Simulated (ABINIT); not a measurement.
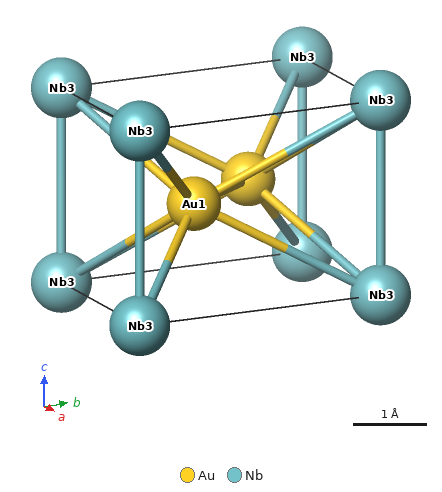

The structure as given in the input (ball-and-stick view of the cell of the calculation, seen slightly off an axis; atoms are numbered from 1 in the order of the input). Near neighbours in the crystal (not all of them lie inside the picture): Au has 5 Au at 2.66 to 2.72 Å and 6 Nb at 2.99 Å; Nb has 12 Au at 2.99 Å and 2 Nb at 2.72 Å.

Run report: NbAu2, geometry relaxation (part 1 of 3)

- system: NbAu2 (P6/mmm, 3 atoms in the cell)
- method: Kohn-Sham DFT of a periodic cell, PBEsol, PseudoDojo NC SR PBEsol v0.4.1 standard, no spin polarisation (ABINIT 10.8.3)

The structure derives from an entry of the Crystallography Open Database.

The input
```
pp_dirpath "./"
pseudos "Au.upf, Nb.upf"

acell 8.7116374345 8.7116374344 5.140055059
rprim
     1.0000000000     0.0000000000     0.0000000000
    -0.5000000000     0.8660254038     0.0000000000
     0.0000000000     0.0000000000     1.0000000000
ntypat 2
znucl 79 41
natom 3
typat 1 1 2
xred
     0.6666666667     0.3333333333     0.5000000000
     0.3333333333     0.6666666667     0.5000000000
     0.0000000000     0.0000000000     0.0000000000
chkprim 0
chksymtnons 0
tolsym 1.0e-6

ecut 1115.666836 eV

kptopt 1
ngkpt 4 4 6
nshiftk 1
shiftk 0.0 0.0 0.0

ixc -116133

nband 31
occopt 3
tsmear 0.00183747

nstep 100
tolvrs 1.0e-10

iomode 3
prtwf 0
prtden 0
prteig 0
prtebands 0
prtvol 2

ionmov 2
ntime 60
tolmxf 0.0002
optcell 2
dilatmx 1.08
ecutsm 0.5
```

Machine: 1 thread of Intel Xeon @ 2.90GHz (Ice Lake), 128 GiB of memory available, shared host.

Launched with:
```bash
abinit run.abi > log 2>&1
```

The program's output
```
.Version 10.8.3 of ABINIT
 Symmetries : space group P6/m m m (#191); Bravais hP (primitive hexag.)
================================================================================
 Values of the parameters that define the memory need of the present run
     intxc =       0    ionmov =       2      iscf =       7    lmnmax =       7
     lnmax =       7     mgfft =      60  mpssoang =       4    mqgrid =    3001
     natom =       3  nloc_mem =       1    nspden =       1   nspinor =       1
    nsppol =       1      nsym =      24    n1xccc =    2501    ntypat =       2
    occopt =       3   xclevel =       2
       mpw =        5359          nfft =      129600          nkpt =          16
================================================================================
================================================================================

--------------------------------------------------------------------------------
------------- Echo of variables that govern the present computation ------------
--------------------------------------------------------------------------------
 -outvars: echo values of preprocessed input variables --------
            acell      8.7116374345E+00  8.7116374344E+00  5.1400550590E+00 Bohr
              amu      1.96966540E+02  9.29063800E+01
          chkprim           0
      chksymtnons           0
          dilatmx      1.08000000E+00
             ecut      4.10000000E+01 Hartree
           ecutsm      5.00000000E-01 Hartree
           ionmov           2
              ixc     -116133
         kptrlatt        4    0    0      0    4    0      0    0    6
          kptrlen      3.08403304E+01
            natom           3
            nband          31
            ngfft          60      60      36
             nkpt          16
            nstep         100
             nsym          24
            ntime          60
           ntypat           2
           occopt           3
          optcell           2
           prtden           0
        prtebands           0
           prteig           0
           prtvol           2
            prtwf           0
            rprim      1.0000000000E+00  0.0000000000E+00  0.0000000000E+00
                      -5.0000000000E-01  8.6602540380E-01  0.0000000000E+00
                       0.0000000000E+00  0.0000000000E+00  1.0000000000E+00
          spgroup         191
           tolmxf      2.00000000E-04
           tolsym      1.00000000E-06
           tolvrs      1.00000000E-10
           tsmear      1.83747000E-03 Hartree
            typat      1  1  2
           xangst      2.3049999984E+00  1.3307923696E+00  1.3599999991E+00
                       1.7639448940E-11  2.6615847392E+00  1.3599999991E+00
                       0.0000000000E+00  0.0000000000E+00  0.0000000000E+00
            xcart      4.3558187173E+00  2.5148331090E+00  2.5700275295E+00
                       3.3333727509E-11  5.0296662179E+00  2.5700275295E+00
                       0.0000000000E+00  0.0000000000E+00  0.0000000000E+00
             xred      6.6666666667E-01  3.3333333333E-01  5.0000000000E-01
                       3.3333333333E-01  6.6666666667E-01  5.0000000000E-01
                       0.0000000000E+00  0.0000000000E+00  0.0000000000E+00
            znucl       79.00000   41.00000

================================================================================

 chkinp: Checking input parameters for consistency.

================================================================================
== DATASET  1 ==================================================================

--- !DatasetInfo
iteration_state: {dtset: 1, }
dimensions: {natom: 3, nkpt: 16, mband: 31, nsppol: 1, nspinor: 1, nspden: 1, mpw: 5359, }
cutoff_energies: {ecut:  41.0, pawecutdg:  -1.0, }
electrons: {nelect:   5.10000000E+01, charge:   0.00000000E+00, occopt:   3.00000000E+00, tsmear:   1.83747000E-03, }
meta: {optdriver: 0, ionmov: 2, optcell: 2, iscf: 7, paral_kgb: 0, }
...

 Real(R)+Recip(G) space primitive vectors, cartesian coordinates (Bohr,Bohr^-1):
 R(1)=  8.7116374  0.0000000  0.0000000  G(1)=  0.1147890  0.0662735  0.0000000
 R(2)= -4.3558187  7.5444993  0.0000000  G(2)=  0.0000000  0.1325469  0.0000000
 R(3)=  0.0000000  0.0000000  5.1400551  G(3)=  0.0000000  0.0000000  0.1945504
 Unit cell volume ucvol=  3.3782982E+02 bohr^3
 Angles (23,13,12)=  9.00000000E+01  9.00000000E+01  1.20000000E+02 degrees

 getcut: wavevector=  0.0000  0.0000  0.0000  ngfft=  60  60  36
         ecut(hartree)=     47.822   => boxcut(ratio)=   2.21244

 getcut : COMMENT -
  Note that boxcut > 2.2 ; recall that boxcut=Gcut(box)/Gcut(sphere) = 2
  is sufficient for exact treatment of convolution.
  Such a large boxcut is a waste : you could raise ecut
  e.g. ecut=   58.521126 Hartrees makes boxcut=2

--- Pseudopotential description ------------------------------------------------
- pspini: atom type   1  psp file is ./Au.upf
12 -116133 3 -1 1340                          pspcod,pspxc,lmax,lloc,mmax
     nproj     2     2     2     1

- pspini: atom type   2  psp file is ./Nb.upf
12 -116133 2 -1 1660                          pspcod,pspxc,lmax,lloc,mmax
     nproj     2     2     2     0

   4.08541179E+03                                ecore*ucvol(ha*bohr**3)
--------------------------------------------------------------------------------

================================================================================

=== [ionmov= 2] Broyden-Fletcher-Goldfarb-Shanno method (forces)
================================================================================

--- Iteration: ( 1/60) Internal Cycle: (1/1)
--------------------------------------------------------------------------------

---SELF-CONSISTENT-FIELD CONVERGENCE--------------------------------------------

--- !BeginCycle
iteration_state: {dtset: 1, itime: 1, icycle: 1, }
solver: {iscf: 7, nstep: 100, nline: 4, wfoptalg: 0, }
tolerances: {tolvrs: 1.00E-10, }
...

     iter   Etot(hartree)      deltaE(h)  residm     vres2
 ETOT  1  -356.73004515249    -3.567E+02 2.062E-01 1.586E+03
 ETOT  2  -356.78151551119    -5.147E-02 2.314E-02 3.977E+03
 ETOT  3  -357.11879397782    -3.373E-01 1.642E-02 1.674E+01
 ETOT  4  -357.12141525204    -2.621E-03 5.677E-03 3.299E+00
 ETOT  5  -357.12164618856    -2.309E-04 3.655E-03 9.953E-03
 ETOT  6  -357.12164714714    -9.586E-07 4.546E-03 2.973E-04
 ETOT  7  -357.12164717683    -2.969E-08 5.980E-04 4.798E-07
 ETOT  8  -357.12164717692    -8.936E-11 7.554E-04 1.006E-08
 ETOT  9  -357.12164717691     5.343E-12 5.255E-05 1.273E-09
 ETOT 10  -357.12164717692    -1.114E-11 6.511E-05 6.610E-12

 At SCF step   10       vres2   =  6.61E-12 < tolvrs=  1.00E-10 =>converged.

 Cartesian components of stress tensor (hartree/bohr^3)
  sigma(1 1)= -3.42651677E-05  sigma(3 2)=  0.00000000E+00
  sigma(2 2)= -3.42651681E-05  sigma(3 1)=  0.00000000E+00
  sigma(3 3)= -3.16443857E-05  sigma(2 1)= -2.37005589E-13

--- !ResultsGS
iteration_state: {dtset: 1, itime: 1, icycle: 1, }
comment   : Summary of ground state results
lattice_vectors:
- [  8.7116374,   0.0000000,   0.0000000, ]
- [ -4.3558187,   7.5444993,   0.0000000, ]
- [  0.0000000,   0.0000000,   5.1400551, ]
lattice_lengths: [   8.71164,    8.71164,    5.14006, ]
lattice_angles: [ 90.000,  90.000, 120.000, ] # degrees, (23, 13, 12)
lattice_volume:   3.3782982E+02
convergence: {deltae: -1.114E-11, res2:  6.610E-12, residm:  6.511E-05, diffor: null, }
etotal    :  -3.57121647E+02
entropy   :   0.00000000E+00
fermie    :   5.40430321E-01
cartesian_stress_tensor: # hartree/bohr^3
- [ -3.42651677E-05,  -2.37005589E-13,   0.00000000E+00, ]
- [ -2.37005589E-13,  -3.42651681E-05,   0.00000000E+00, ]
- [  0.00000000E+00,   0.00000000E+00,  -3.16443857E-05, ]
pressure_GPa:   9.8241E-01
xred      :
- [  6.6667E-01,   3.3333E-01,   5.0000E-01, Au]
- [  3.3333E-01,   6.6667E-01,   5.0000E-01, Au]
- [  0.0000E+00,   0.0000E+00,   0.0000E+00, Nb]
cartesian_forces: # hartree/bohr
- [ -8.24229350E-29,  -5.71042845E-28,  -0.00000000E+00, ]
- [  4.12114675E-29,   3.56901778E-28,  -0.00000000E+00, ]
- [  4.12114675E-29,   2.14141067E-28,  -0.00000000E+00, ]
force_length_stats: {min:   2.18070588E-28, max:   5.76960545E-28, mean:   3.84768126E-28, }
...

 Integrated electronic density in atomic spheres:
 ------------------------------------------------
 Atom  Sphere_radius  Integrated_density
    1        2.00000         15.54241310
    2        2.00000         15.54241310
    3        2.00000          9.37081467

---OUTPUT-----------------------------------------------------------------------

 Cartesian coordinates (xcart) [bohr]
  4.35581871726666E+00  2.51483310896182E+00  2.57002752950000E+00
  3.33337275088046E-11  5.02966621792364E+00  2.57002752950000E+00
  0.00000000000000E+00  0.00000000000000E+00  0.00000000000000E+00
 Reduced coordinates (xred)
  6.66666666666666E-01  3.33333333333333E-01  5.00000000000000E-01
  3.33333333333333E-01  6.66666666666666E-01  5.00000000000000E-01
  0.00000000000000E+00  0.00000000000000E+00  0.00000000000000E+00
 Cartesian forces (fcart) [Ha/bohr]; max,rms= 5.71043E-28 2.37935E-28 (free atoms)
 -8.24229350191862E-29 -5.71042844644462E-28 -0.00000000000000E+00
  4.12114675095931E-29  3.56901777902857E-28 -0.00000000000000E+00
  4.12114675095931E-29  2.14141066741605E-28 -0.00000000000000E+00
 Gradient of E wrt nuclear positions in reduced coordinates (gred)
  7.18038726174503E-28  3.94921299395977E-27  0.00000000000000E+00
 -3.59019363087252E-28 -2.51313554161076E-27 -0.00000000000000E+00
 -3.59019363087252E-28 -1.43607745234901E-27 -0.00000000000000E+00
 Scale of Primitive Cell (acell) [bohr]
  8.71163743450000E+00  8.71163743440000E+00  5.14005505900000E+00
 Real space primitive translations (rprimd) [bohr]
  8.71163743450000E+00  0.00000000000000E+00  0.00000000000000E+00
 -4.35581871720000E+00  7.54449932688546E+00  0.00000000000000E+00
  0.00000000000000E+00  0.00000000000000E+00  5.14005505900000E+00
 Unitary Cell Volume (ucvol) [Bohr^3]=  3.37829824539392E+02
 Angles (23,13,12)= [degrees]
  9.00000000000000E+01  9.00000000000000E+01  1.19999999999554E+02
 Lengths [Bohr]
  8.71163743450000E+00  8.71163743451740E+00  5.14005505900000E+00
 Stress tensor in cartesian coordinates (strten) [Ha/bohr^3]
 -3.42651676847536E-05 -2.37005588957408E-13  0.00000000000000E+00
 -2.37005588957408E-13 -3.42651681489309E-05  0.00000000000000E+00
  0.00000000000000E+00  0.00000000000000E+00 -3.16443857194607E-05
 Total energy (etotal) [Ha]= -3.57121647176921E+02

--- Iteration: ( 2/60) Internal Cycle: (1/1)
--------------------------------------------------------------------------------

---SELF-CONSISTENT-FIELD CONVERGENCE--------------------------------------------

--- !BeginCycle
iteration_state: {dtset: 1, itime: 2, icycle: 1, }
solver: {iscf: 7, nstep: 100, nline: 4, wfoptalg: 0, }
tolerances: {tolvrs: 1.00E-10, }
...

     iter   Etot(hartree)      deltaE(h)  residm     vres2
 ETOT  1  -357.12009328129    -3.571E+02 2.364E-05 1.789E+01
 ETOT  2  -357.11826399154     1.829E-03 3.720E-05 4.068E+01
 ETOT  3  -357.12166279163    -3.399E-03 2.777E-05 8.160E-02
 ETOT  4  -357.12166967331    -6.882E-06 2.525E-05 2.423E-03
 ETOT  5  -357.12167003903    -3.657E-07 8.871E-06 7.848E-06
 ETOT  6  -357.12167003984    -8.090E-10 2.166E-05 3.290E-08
 ETOT  7  -357.12167003985    -1.154E-11 7.836E-06 9.856E-10
 ETOT  8  -357.12167003985     2.899E-12 1.921E-05 4.440E-12

 At SCF step    8       vres2   =  4.44E-12 < tolvrs=  1.00E-10 =>converged.

 Cartesian components of stress tensor (hartree/bohr^3)
  sigma(1 1)= -1.22565977E-05  sigma(3 2)=  0.00000000E+00
  sigma(2 2)= -1.22565982E-05  sigma(3 1)=  0.00000000E+00
  sigma(3 3)= -1.02603307E-05  sigma(2 1)= -2.35723568E-13

--- !ResultsGS
iteration_state: {dtset: 1, itime: 2, icycle: 1, }
comment   : Summary of ground state results
lattice_vectors:
- [  8.7205926,   0.0000000,   0.0000000, ]
- [ -4.3602963,   7.5522547,   0.0000000, ]
- [  0.0000000,   0.0000000,   5.1449347, ]
lattice_lengths: [   8.72059,    8.72059,    5.14493, ]
lattice_angles: [ 90.000,  90.000, 120.000, ] # degrees, (23, 13, 12)
lattice_volume:   3.3884610E+02
convergence: {deltae:  2.899E-12, res2:  4.440E-12, residm:  1.921E-05, diffor: null, }
etotal    :  -3.57121670E+02
entropy   :   0.00000000E+00
fermie    :   5.38227192E-01
cartesian_stress_tensor: # hartree/bohr^3
- [ -1.22565977E-05,  -2.35723568E-13,   0.00000000E+00, ]
- [ -2.35723568E-13,  -1.22565982E-05,   0.00000000E+00, ]
- [  0.00000000E+00,   0.00000000E+00,  -1.02603307E-05, ]
pressure_GPa:   3.4102E-01
xred      :
- [  6.6667E-01,   3.3333E-01,   5.0000E-01, Au]
- [  3.3333E-01,   6.6667E-01,   5.0000E-01, Au]
- [  1.8922E-29,   2.8384E-29,   0.0000E+00, Nb]
cartesian_forces: # hartree/bohr
- [  2.05845737E-28,   9.26991717E-28,  -0.00000000E+00, ]
- [ -1.64676590E-28,  -9.98298772E-28,  -0.00000000E+00, ]
- [ -4.11691475E-29,   7.13070551E-29,  -0.00000000E+00, ]
force_length_stats: {min:   8.23382950E-29, max:   1.01178991E-27, mean:   6.81233248E-28, }
...

 Integrated electronic density in atomic spheres:
 ------------------------------------------------
 Atom  Sphere_radius  Integrated_density
    1        2.00000         15.53834670
    2        2.00000         15.53834670
    3        2.00000          9.36701175

---OUTPUT-----------------------------------------------------------------------
```

Time and hardware: the PBEsol cell relaxation behind this (3 atoms in its input) needed 6.6 min of wall time on one thread of Intel Xeon Platinum 8375C (Ice Lake). The machine was shared with other jobs.
